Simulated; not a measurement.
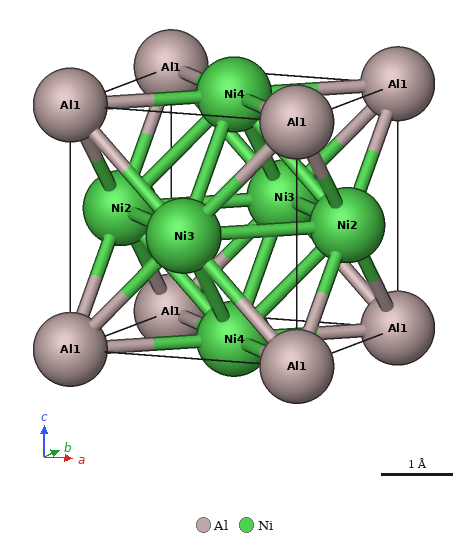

*The structure as given in the input (ball-and-stick view of the cell of the calculation, seen slightly off an axis; atoms are numbered from 1 in the order of the input). An atom can appear more than once, as a periodic image.*

**Run report: AlNi3, single-point calculation (part 1 of 2)**

- system: AlNi3 (Pm-3m, 4 atoms in the cell)
- method: DFT, r2SCAN, plane waves, PAW, spin-polarised

The structure derives from a Materials Project entry. Some settings of this run were made unusual or wrong on purpose. Figures and captions count atoms from 1; the log counts them from 0 in places.

**Input file**
```yaml
crystal:
  lattice:
    - [3.5261476621, 0.0, 0.0]
    - [0.0, 3.5261476621, 0.0]
    - [0.0, 0.0, 3.5261476621]
  atoms:
    - { symbol: Al, position: [0.0, 0.0, 0.0] }
    - { symbol: Ni, position: [0.0, 0.5, 0.5], spin: 0.39 }
    - { symbol: Ni, position: [0.5, 0.0, 0.5], spin: 0.39 }
    - { symbol: Ni, position: [0.5, 0.5, 0.0], spin: 0.39 }
basis:
  ecutwfc: 500
kpoints:
  mp_grid: { grid: [1, 1, 1] }
hamiltonian:
  xc: r2scan
scf:
  occupations: { method: gaussian, width: 0.1 }
  max_iter: 50
output:
  forces: true
  eigenvalues: true
  stress: true
magnetization:
  spin_polarized: true
```

Run on 1 thread of Arm Neoverse V2, 24 GiB of memory available, shared host.

Command:
```bash
dft run input.yaml --threads 1 --pin off --max-ram 2560MiB --backend cpu --events-out ev --progress --plain --runs-dir out
```

**Output**
```
Engine: dft, aarch64-unknown-linux-gnu
Pseudopotentials: kind: paw
Pseudopotential: Al, paw, valence charge 3, recommended cutoff 500 eV (meta_gga), Al.paw
Pseudopotential: Ni, paw, valence charge 18, recommended cutoff 500 eV (meta_gga), Ni.paw
Functional definition: r2SCAN
  parameter k0 = 0.174
  parameter k1 = 0.065
  parameter a1 = 4.9479
  exchange = r2scan_x(k0 = k0, k1 = k1, a1 = a1)
  correlation = r2scan_c
Crystal: 4 atoms, lattice volume = 43.843 Å³
Basis set: ecut = 500 eV, 1141 PW (Γ), exchange–correlation on 108×108×108 points (64 copies of the dense FFT grid, shifted against one another)
Bands: 35, of which v1, the nominal top of the filled ones, is band 29 counted from 1 (28 counted from 0)
Symmetry: 48 space group operations
Space group: Pm-3m (ITA 221), of the structure as read, at distance tolerance 3.5e-5 Å
Magnetic group: BNS 221.92 (UNI 1594), of the structure as read, at distance tolerance 3.5e-5 Å
k-points: 1
Non-local potential: Al, projectors of the file, l = 0: 2, l = 1: 2, l = 2: 1
Non-local potential: Ni, projectors of the file, l = 0: 3, l = 1: 2, l = 2: 3, l = 3: 1
PAW form: soft (Blöchl's): semilocal exchange-correlation on the pseudo side does not see the compensation charge
PAW frozen core: Al, regenerated for the run's functional (the file was generated under x = pbe(κ = 0.804, μ = 0.2195149727645171), c = pbe(β = 0.06672455060314922))
PAW frozen core: Ni, regenerated for the run's functional (the file was generated under x = pbe(κ = 0.804, μ = 0.2195149727645171), c = pbe(β = 0.06672455060314922))
PAW one-centre angular grid: Al, 302 points (default); XC on 160 Gauss nodes
PAW one-centre angular grid: Ni, 590 points (default); XC on 160 Gauss nodes
Initial density: superposition of atomic densities (chi_scale 0.1, normalization cell)
Starting moments: Σ|m| = 1.17 μB on 3 of 4 sites
Initial wavefunctions: pseudopotential atomic-orbital guess
Functional: x = r2scan, c = r2scan; τ floored in thin density (d = 2e-4 eV/Å³)
```
